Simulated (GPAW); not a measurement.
# Bands of Li₂O along high-symmetry lines

Li₂O (space group Fm3̄m, No. 225), with a = 4.610 Å. The bands below were computed with PBE in GPAW (a plane-wave cutoff of 600 eV). Dots are the computed points. Zero is the top of the valence band.

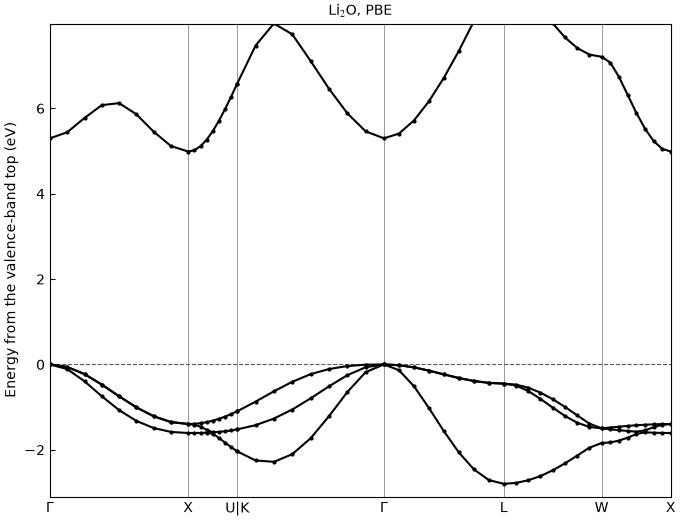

On the lines shown, the highest filled state is at Γ, the lowest empty one at X. The gap between them is 4.99 eV and indirect; the smallest vertical gap is 5.30 eV, at Γ. The top valence bands (3 of them) reach down to −2.8 eV. Gaps from PBE tend to fall short of measured ones, often by a third or more.

| point | highest filled (eV) | lowest empty (eV) | difference (eV) |
| --- | --- | --- | --- |
| Γ | 0.00 | 5.30 | 5.30 |
| X | −1.40 | 4.99 | 6.38 |
| U | −1.10 | 6.58 | 7.68 |
| K | −1.10 | 6.58 | 7.68 |
| L | −0.45 | 9.25 | 9.70 |
| W | −1.50 | 7.21 | 8.71 |

Some of these levels lie outside the frame of the plot.

Measured cost of this study's runs, whether or not they are used above (GPAW, PBE, Li2O, 3 atoms, cutoff 600 eV), all on 4 MPI ranks of Arm Neoverse V1, shared host:

| run | k-mesh | wall time |
| --- | --- | --- |
| SCF | 8×8×8 | 4.3 s |
| bands | – | 4 s |

Each time is that of one step. Some steps read the files of earlier runs, which need not all be listed here.
